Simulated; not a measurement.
# Single-point calculation, with input and output: Mg₃Mn

The run: single-point calculation of Mg₃Mn (Pmm2, 4 atoms in the cell). Method and program: DFT PBE, scalar-relativistic, plane waves, PAW, spin-polarised.

The structure derives from a Materials Project entry. Figures and captions count atoms from 1; the log counts them from 0 in places.

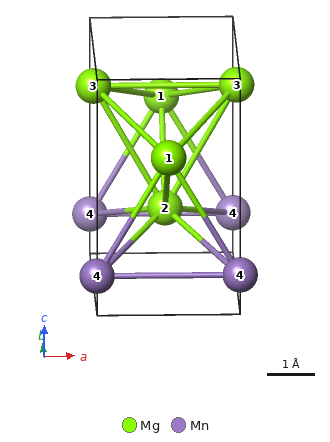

The structure as given in the input (ball-and-stick view of the cell of the calculation, seen at an oblique angle; atoms are numbered from 1 in the order of the input).

Input file
```yaml
crystal:
  lattice:
    - [3.095143, 0.0, 0.0]
    - [0.0, 4.900468, 0.0]
    - [0.0, 0.0, 5.301453]
  atoms:
    - { symbol: Mg, position: [0.5, 0.0, 0.666154] }
    - { symbol: Mg, position: [0.5, 0.5, 0.323852] }
    - { symbol: Mg, position: [0.0, 0.5, 0.842277] }
    - { symbol: Mn, position: [0.0, 0.0, 0.167716], spin: 4.0 }
basis:
  ecutwfc: 420
kpoints:
  mp_grid: { grid: [14, 10, 8] }
hamiltonian:
  xc: pbe
scf:
  occupations: { method: gaussian, width: 0.1 }
  lower_state_search: "off"
output:
  forces: true
  stress: true
  eigenvalues: true
  populations: true
magnetization:
  spin_polarized: true
```

Machine: 1 thread of Arm Neoverse V2, 24 GiB of memory available, shared host.

Command:
```bash
dft run input.yaml --threads 1 --pin off --max-ram 2560MiB --backend cpu --events-out ev --progress --plain --runs-dir out
```

Output
```
Engine: dft, aarch64-unknown-linux-gnu
Pseudopotentials: kind: paw
Pseudopotential: Mg, paw, valence charge 10, recommended cutoff 420 eV (normal), Mg.paw
Pseudopotential: Mn, paw, valence charge 15, recommended cutoff 420 eV (normal), Mn.paw
Functional definition: PBE
  parameter kappa = 0.804
  parameter beta = 0.06672455060314922
  exchange = pbe_x(kappa = kappa, mu = beta*pi^2/3)
  correlation = pbe_c(beta = beta)
Crystal: 4 atoms, lattice volume = 80.411 Å³
Basis set: ecut = 420 eV, 1567 PW (Γ), exchange–correlation on 48×72×72 points (8 copies of the dense FFT grid, shifted against one another)
Bands: 30, of which v1, the nominal top of the filled ones, is band 23 counted from 1 (22 counted from 0)
Symmetry: 4 space group operations
Space group: Pmm2 (ITA 25), of the structure as read, at distance tolerance 4.3e-5 Å
Magnetic group: BNS 25.57 (UNI 155), of the structure as read, at distance tolerance 4.3e-5 Å
k-points: 240 of 1120 (time reversal used)
Non-local potential: Mg, projectors of the file, l = 0: 3, l = 1: 2, l = 2: 1
Non-local potential: Mn, projectors of the file, l = 0: 3, l = 1: 2, l = 2: 3, l = 3: 1
PAW form: soft (Blöchl's): semilocal exchange-correlation on the pseudo side does not see the compensation charge
PAW one-centre angular grid: Mg, 110 points (default); XC on 64 Gauss nodes
PAW one-centre angular grid: Mn, 590 points (default); XC on 64 Gauss nodes
Initial density: superposition of atomic densities (chi_scale 0.1, normalization cell)
Starting moments: Σ|m| = 4 μB on 1 of 4 sites
Initial wavefunctions: pseudopotential atomic-orbital guess
Functional: x = pbe(κ = 0.804, μ = 0.2195149727645171), c = pbe(β = 0.06672455060314922)
SCF iter   1: F=—  HF=-9670.273050 eV  |F-HF|=—  |Δ(HF+E_count)|=         —  Δρ=7.02e-2 (↑2.30e-2 ↓7.02e-2)  dr2=1.14e1  dr2_m=4.74e-1  M=2.893 μB ∫|m|=3.372 μB  β_m=0.30  ethr=3.10e-3  ⟨swp⟩=6.0  Hψ=53637  notcnv=0
preconditioner: auto → Kerker (q_TF=auto, 2.477 Å⁻¹)  [metal: Δε(μ)=0.001 eV  Ē_g=5.883 eV  σ=0.100 eV  W_gap=0.00  n_scr=20 (ndim 8)  ℏωp=14.9 eV  f_vac=0.000  D(μ)=5.34/eV (n_scr^D=54)]
spin=Collinear: Kerker preconditioning applied to the charge; magnetization (m = ρ↑ − ρ↓) channel mixes plain (no charge-response kernel on spin).
SCF iter   2: F=—  HF=-9669.712810 eV  |F-HF|=—  |Δ(HF+E_count)|=   5.60e-1  Δρ=2.89e-2 (↑2.89e-2 ↓1.71e-2)  dr2=1.27e0  dr2_m=3.69e-2  M=3.734 μB ∫|m|=4.130 μB  β_m=0.30  ethr=3.10e-3  ⟨swp⟩=3.0  Hψ=31982  notcnv=0  defer=728
SCF iter   3: F=—  HF=-9669.531734 eV  |F-HF|=—  |Δ(HF+E_count)|=   1.81e-1  Δρ=8.27e-3 (↑8.27e-3 ↓7.41e-3)  dr2=4.33e-1  dr2_m=1.14e-2  M=3.598 μB ∫|m|=4.070 μB  β_m=0.30  ethr=2.81e-3  ⟨swp⟩=2.0  Hψ=21676  notcnv=0  defer=789
Mixer restart at iter 3: flushing history
spin-set hold released at iteration 3 (the charge has settled, or the pull on large starting moments outlasts its swing): the magnetisation degrees of freedom join the quasi-Newton model from the next iteration; the mixer history was flushed
SCF iter   4: F=—  HF=-9669.497562 eV  |F-HF|=—  |Δ(HF+E_count)|=   3.42e-2  Δρ=5.97e-3 (↑5.83e-3 ↓5.97e-3)  dr2=3.03e-1  dr2_m=3.95e-3  M=3.607 μB ∫|m|=4.097 μB  β_m=0.65  ethr=9.62e-4  ⟨swp⟩=2.0  Hψ=16079  notcnv=0  defer=791
SCF iter   5: F=—  HF=-9669.453666 eV  |F-HF|=—  |Δ(HF+E_count)|=   4.39e-2  Δρ=1.04e-2 (↑4.77e-3 ↓1.04e-2)  dr2=1.85e-1  dr2_m=7.63e-3  M=3.749 μB ∫|m|=4.285 μB  β_m=0.54  ethr=6.72e-4  ⟨swp⟩=2.1  Hψ=19000  notcnv=0  defer=791
SCF iter   6: F=—  HF=-9669.434888 eV  |F-HF|=—  |Δ(HF+E_count)|=   1.88e-2  Δρ=3.56e-3 (↑3.56e-3 ↓2.30e-3)  dr2=5.47e-3  dr2_m=5.41e-3  M=3.693 μB ∫|m|=4.252 μB  β_m=0.77  ethr=4.12e-4  ⟨swp⟩=2.0  Hψ=21688  notcnv=0  defer=813
SCF iter   7: F=—  HF=-9669.435847 eV  |F-HF|=—  |Δ(HF+E_count)|=   9.59e-4  Δρ=1.68e-3 (↑1.23e-3 ↓1.68e-3)  dr2=7.92e-3  dr2_m=5.36e-5  M=3.717 μB ∫|m|=4.278 μB  β_m=0.89  ethr=1.22e-5  ⟨swp⟩=2.1  Hψ=21376  notcnv=0  defer=813
SCF iter   8: F=—  HF=-9669.435132 eV  |F-HF|=—  |Δ(HF+E_count)|=   7.15e-4  Δρ=2.49e-4 (↑2.49e-4 ↓1.20e-4)  dr2=7.83e-5  dr2_m=6.25e-6  M=3.732 μB ∫|m|=4.291 μB  β_m=0.94  ethr=1.22e-5  ⟨swp⟩=1.8  Hψ=14709  notcnv=0  defer=813
SCF iter   9: F=—  HF=-9669.435137 eV  |F-HF|=—  |Δ(HF+E_count)|=   4.49e-6  Δρ=8.35e-5 (↑8.35e-5 ↓6.34e-5)  dr2=2.26e-5  dr2_m=2.08e-7  M=3.735 μB ∫|m|=4.293 μB  β_m=0.97  ethr=1.74e-7  ⟨swp⟩=2.0  Hψ=18783  notcnv=0  defer=814
SCF iter  10: F=—  HF=-9669.435135 eV  |F-HF|=—  |Δ(HF+E_count)|=   1.06e-6  Δρ=4.79e-5 (↑4.79e-5 ↓3.42e-5)  dr2=6.06e-6  dr2_m=5.81e-8  M=3.735 μB ∫|m|=4.292 μB  β_m=0.94  ethr=5.01e-8  ⟨swp⟩=1.0  Hψ=13595  notcnv=0  defer=814
iter 11 met the thresholds in force, and the SCF goes on: an eigenvalue changes by 1.22 meV, over its tolerance of 0.50 meV (output.eigenvalues, Limitations)
SCF iter  11: F=-9669.435135 eV  HF=-9669.435135 eV  |F-HF|=4.46e-8  |Δ(HF+E_count)|=   6.58e-7  Δρ=7.52e-6 (↑2.13e-6 ↓7.52e-6)  dr2=6.22e-8  dr2_m=1.28e-8  M=3.734 μB ∫|m|=4.292 μB  β_m=0.95  ethr=2.22e-10  ⟨swp⟩=8.3  Hψ=72335  notcnv=0
SCF iter  12: F=-9669.435135 eV  HF=-9669.435135 eV  |F-HF|=1.63e-8  |Δ(HF+E_count)|=   5.91e-9  Δρ=3.45e-6 (↑1.02e-6 ↓3.45e-6)  dr2=1.91e-8  dr2_m=1.42e-9  M=3.734 μB ∫|m|=4.292 μB  ethr=1.38e-10  ⟨swp⟩=1.6  Hψ=40037  notcnv=0
SCF 1 converged in 12 iterations: F = -9669.435135 eV  dr2 = 1.91e-8
  greatest PAW one-centre occupation: 1.002 electrons in one spin orbital (limit 2), on the Mn atom at site 3 (counted from 0), in its partial waves of l = 1
```

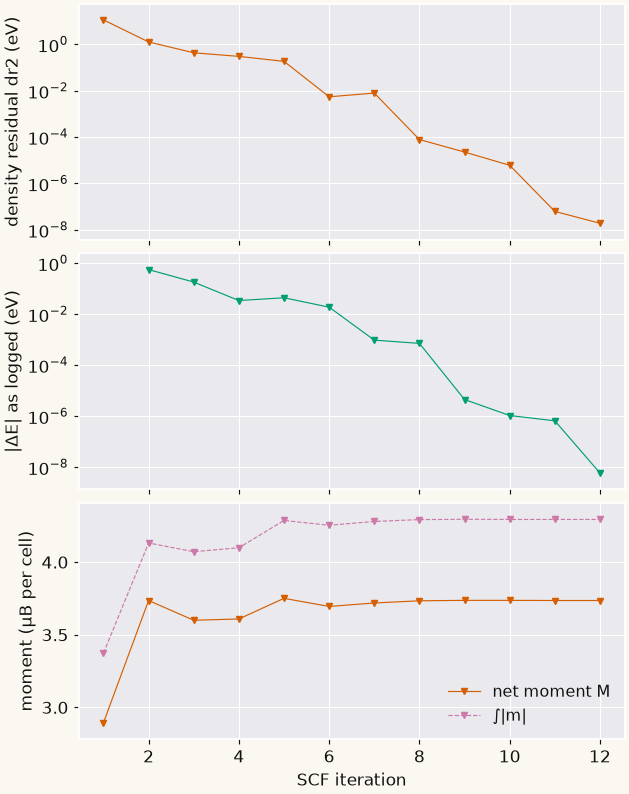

Convergence of the self-consistent field: density residual dr2, size of the energy change and magnetic moment against the SCF iteration. The residual falls almost steadily, with no more than small rises. The net moment goes from 2.9 to 3.7 μB per cell.

```
SCF converged after 12 iterations
an eigenvalue changed by more than its tolerance at an iteration that met the thresholds in force, so the SCF went on 1 time: the last check found none over its tolerance
Magnetization: 3.7345 μB (24.3672 up, 20.6328 down)
Absolute magnetization: 4.2923 μB (∫|ρ↑−ρ↓|, with the PAW one-centre terms)
Spin contamination: 0.3173 ħ² per cell (⟨S²⟩ above its minimum at these occupations)
Per-site moments (μB) at R_I (Å): [(-0.06970964180950222, 1.255954762483271), (-0.050525178160735096, 1.2315061385604307), (-0.004796029535595192, 1.2315061385604307), (3.819822541349204, 1.2361452434397204)]
Free energy (F): -9669.435135 eV
Harris-Foulkes:  -9669.435135 eV  (|F-HF|=1.63e-8)
Internal energy: -9669.423533 eV  (E = F + TS)
E sigma→0 (E₀):  -9669.429334 eV
Entropy (-TS):   -0.011602 eV (-2.900 meV/atom)
Fermi energy:    7.470095 eV
--- Per-component energies (eV) ---
  E_band       = -1359.152915
  E_kinetic    = 525.278918
  E_local      = -7076.419971  (includes V_loc(G=0)·N_el)
  E_nonlocal   = 535.863108
  E_hartree    = 2648.934366
  E_xc         = -197.084558
  E_vxc        = -252.926680  (∫ρ·V_xc dr)
  E_paw        = -2181.387355  (= ΣΔE_a)
  E_vpaw       = -388.809130  (= ΣTr[D̂ρ^β])
  E_aug_tail   = -0.000020  (compensation charges beyond the density's cutoff)
  E_ewald      = -3924.608022
  E_smearing   = -0.011602  (= −TS)
  E_closure    = -0.000000  (closes the sum)
  Σ components = -9669.435135   (vs F -9669.435135, Δ=0.00e0)
--- Forces (eV/Å), atoms counted from 1 ---
  atom   1  Mg     0.00000000     0.00000000    -0.00245274
  atom   2  Mg     0.00000000     0.00000000    -0.05536384
  atom   3  Mg     0.00000000     0.00000000     0.03461856
  atom   4  Mn     0.00000000     0.00000000     0.02319902
  max |Σ_I F_I| component: 1.00e-6 eV/Å
--- Stress (GPa, compression-positive) ---
       -0.058134       0.000000       0.000000
        0.000000      -0.147990       0.000000
        0.000000       0.000000      -0.144594
  P = ⅓ Tr σ = -0.1169 GPa (-1.169 kbar)
--- Band table (eV; the first three rows and the last of 480) ---
  k-point 0 ↑: bands = ["-73.6869", "-68.2328", "-68.0774", "-68.0608", "-42.4818", "-42.4424", "-42.3436", "-34.9888", "-34.9868", "-34.9780", "-34.8491", "-34.8332", "-34.8255", "-34.8019", "-34.7995", "-34.7909", "0.2928", "4.0798", "4.3972", "4.7865", "5.4847", "5.4940", "5.6362", "6.1688", "6.2269", "8.0002", "10.9454", "11.8424", "12.3704", "12.8707"]
  k-point 1 ↑: bands = ["-73.6869", "-68.2328", "-68.0774", "-68.0608", "-42.4818", "-42.4424", "-42.3436", "-34.9885", "-34.9868", "-34.9779", "-34.8491", "-34.8335", "-34.8255", "-34.8019", "-34.7996", "-34.7909", "0.3784", "3.8591", "4.3925", "4.7514", "5.0780", "5.4849", "5.4934", "6.2866", "7.0325", "8.1548", "10.3174", "11.2049", "13.1355", "13.6316"]
  k-point 2 ↑: bands = ["-73.6869", "-68.2328", "-68.0774", "-68.0609", "-42.4818", "-42.4424", "-42.3436", "-34.9877", "-34.9868", "-34.9779", "-34.8491", "-34.8343", "-34.8255", "-34.8020", "-34.7996", "-34.7909", "0.6338", "3.1644", "4.4082", "4.6788", "4.8265", "5.4852", "5.4919", "6.6048", "7.6644", "8.8989", "9.4010", "10.4909", "14.4608", "14.7241"]
  k-point 239 ↓: bands = ["-69.7026", "-68.2325", "-68.0936", "-68.0732", "-38.5528", "-38.5424", "-38.4759", "-35.0106", "-34.9869", "-34.9793", "-34.8658", "-34.8652", "-34.8418", "-34.8408", "-34.8268", "-34.8060", "5.9392", "6.1368", "6.5255", "6.6497", "6.6654", "6.8593", "7.1867", "7.4344", "8.3631", "9.3942", "9.9468", "10.1010", "10.5039", "16.1861"]
--- Löwdin populations: 4 sites ---
  site symbol       q [e]    m [muB]
     0     Mg      9.3392    -0.0498
     1     Mg      9.3529    -0.0423
     2     Mg      9.4038    -0.0044
     3     Mn     15.0855     3.9686
  spilling = 0.040414 (of n_electrons = 45.000000)
```

File populations.tsv
```
# site	symbol	l	j	q_up	q_dn
# orbitals = lowdin
# n_electrons = 45.000000
# spilling = 0.040414
0	Mg	0_2S	-	0.999429	0.999409
0	Mg	0_3S	-	0.645262	0.695116
0	Mg	1_2P	-	2.999984	2.999976
1	Mg	0_2S	-	0.999414	0.999381
1	Mg	0_3S	-	0.655886	0.698228
1	Mg	1_2P	-	2.999983	2.999973
2	Mg	0_2S	-	0.999433	0.999435
2	Mg	0_3S	-	0.700279	0.704690
2	Mg	1_2P	-	2.999980	2.999973
3	Mn	0_3S	-	0.999855	0.999888
3	Mn	0_4S	-	0.678621	0.615246
3	Mn	1_3P	-	2.999714	2.999437
3	Mn	2_3D	-	4.848859	0.943910
```

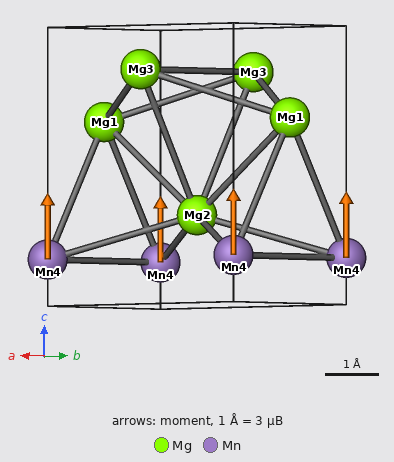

Magnetic moments of the sites as orange arrows (ball-and-stick view of the cell of the calculation, seen at an oblique angle; atoms are numbered from 1 in the order of the input); small moments hardly show. The run is collinear, so the axis drawn is arbitrary. Site moments: Mn4 (3.82 μB); Mg1 (−0.07 μB); Mg2 (−0.05 μB). They are counted near the atoms and needn't add up to the moment of the cell.

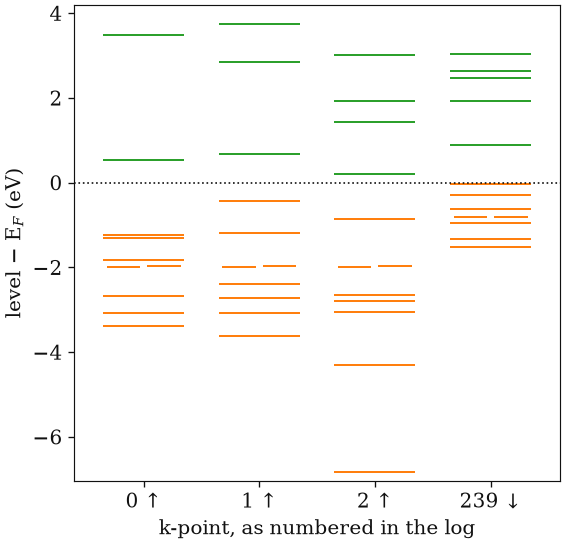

Kohn–Sham levels near the Fermi level (dotted) at the few k-points that the log prints; levels within 0.02 eV of each other stand side by side. The system is metallic on the full mesh.

Key numbers

```tsv
quantity	value
outcome	converged
space group (tolerance 0.01 Å)	Pmm2 (25)
electrons treated	45
free energy	−9669.4351 eV
Fermi energy	7.470 eV
gap on the k-point mesh	none (metallic)
net moment of the cell	3.73 μB
integrated absolute moment	4.29 μB
pressure	−0.12 GPa
largest force (length of the vector)	0.055 eV/Å
wall time	2.2 min
peak memory	1 GiB
```
